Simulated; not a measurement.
# Formation energy of V_Br(2) in BiBr₃

A Br vacancy (V_Br(2)) in BiBr₃ (C2/m), in a supercell of 64 atoms. The energies are PBEsol results of an electronic-structure code. The number in brackets tells inequivalent sites apart, in the order of the run's input. Zero on the horizontal axis is the valence edge.

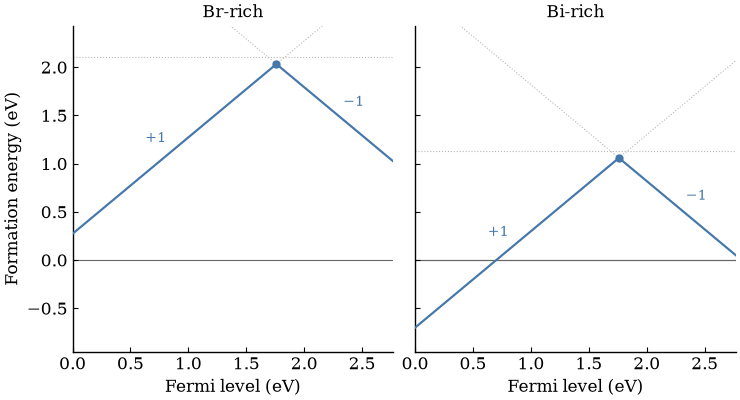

From the valence edge to the conduction edge the lowest charge state goes +1 → −1. The transition level is ε(+1/−1) = 1.76 eV, counted from the valence edge. 0 is never the lowest state: the defect goes from +1 straight to −1, which is called negative-U behaviour. Going from Br-rich to Bi-rich conditions lowers all formation energies by 0.97 eV and leaves the transition levels where they are. Dotted lines continue the other charge states. Under Bi-rich conditions the energy falls below zero for some positions of the Fermi level, where the crystal would take up the defect by itself. Compounds other than the host aren't considered in these limits. Charge states from +1 to −1 were run. Charged states carry corrections for the periodic images and the potential's zero, of up to 0.23 eV. The gap of 2.77 eV is that of PBEsol, which is as a rule too small; with a hybrid functional levels can move by several tenths of an eV too. The host's structure is taken as given; whether BiBr₃ has it at room conditions isn't tested.

Unless a measurement is named, the values are calculated.

Wall times in the study that this comes from, which may hold more runs than are used here, on shared hosts:

| run | level | formula | atoms | charge | k-mesh | cutoff | hardware | runs | wall time |
| --- | --- | --- | --- | --- | --- | --- | --- | --- | --- |
| cell relaxation | PBEsol | BiBr3 | 8 | 0 | 5×5×4 | 420 eV | 6 threads of AMD EPYC 7R13 (Zen 3) | 1 | 18 s |
| DFPT phonons | PBEsol | BiBr3 | 8 | 0 | 4×4×4 | 420 eV | 6 threads of AMD EPYC 7R13 (Zen 3) | 1 | 2 min |
| relaxation of atoms | PBEsol | BiBr3 | 64 | 0 | 1×1×1 | 420 eV | 1 × NVIDIA H100 80GB HBM3 with 6 threads of AMD EPYC 7R13 (Zen 3) | 2 | 2.4 to 4.7 s each |
| SCF | PBEsol | BiBr3 | 8 | 0 | 5×5×4 | 420 eV | 6 threads of AMD EPYC 7R13 (Zen 3) | 1 | 3.2 s |
| SCF | PBEsol | BiBr3 | 64 | 0 | 1×1×1 | 420 eV | 1 × NVIDIA H100 80GB HBM3 with 6 threads of AMD EPYC 7R13 (Zen 3) | 1 | 3.5 s |
| relaxation of atoms | PBEsol | Bi16Br47 | 63 | -1 | 1×1×1 | 420 eV | 1 × NVIDIA H100 80GB HBM3 with 6 threads of AMD EPYC 7R13 (Zen 3) | 1 | 14 s |
| relaxation of atoms | PBEsol, spin-polarised | Bi16Br47 | 63 | 0 | 1×1×1 | 420 eV | 1 × NVIDIA H100 80GB HBM3 with 6 threads of AMD EPYC 7R13 (Zen 3) | 1 | 9.5 s |
| relaxation of atoms | PBEsol | Bi16Br47 | 63 | +1 | 1×1×1 | 420 eV | 1 × NVIDIA H100 80GB HBM3 with 6 threads of AMD EPYC 7R13 (Zen 3) | 1 | 11 s |
| relaxation of atoms | PBEsol | BiBr3 | 8 | 0 | 2×2×2 | 420 eV | 6 threads of AMD EPYC 7R13 (Zen 3) | 1 | 1.6 s |
| SCF, from a saved state | PBEsol | Bi16Br47 | 63 | -1 | 1×1×1 | 420 eV | 1 × NVIDIA H100 80GB HBM3 with 6 threads of AMD EPYC 7R13 (Zen 3) | 1 | 5 s |
| SCF and fields at the nuclei, from a saved state | PBEsol, spin-polarised | Bi16Br47 | 63 | 0 | 1×1×1 | 420 eV | 1 × NVIDIA H100 80GB HBM3 with 6 threads of AMD EPYC 7R13 (Zen 3) | 1 | 14 s |
| SCF, from a saved state | PBEsol | Bi16Br47 | 63 | +1 | 1×1×1 | 420 eV | 1 × NVIDIA H100 80GB HBM3 with 6 threads of AMD EPYC 7R13 (Zen 3) | 1 | 6.1 s |
| SCF and bands | PBEsol | BiBr3 | 8 | 0 | 2×2×2 | 420 eV | 6 threads of AMD EPYC 7R13 (Zen 3) | 1 | 14 s |
| place-levels (post-processing) | PBEsol | Bi16Br47 | 63 | 0 | – | – | 6 threads of AMD EPYC 7R13 (Zen 3) | 1 | 0.15 s |

Each time is that of one step. Some steps read the files of earlier runs, which need not all be listed here.
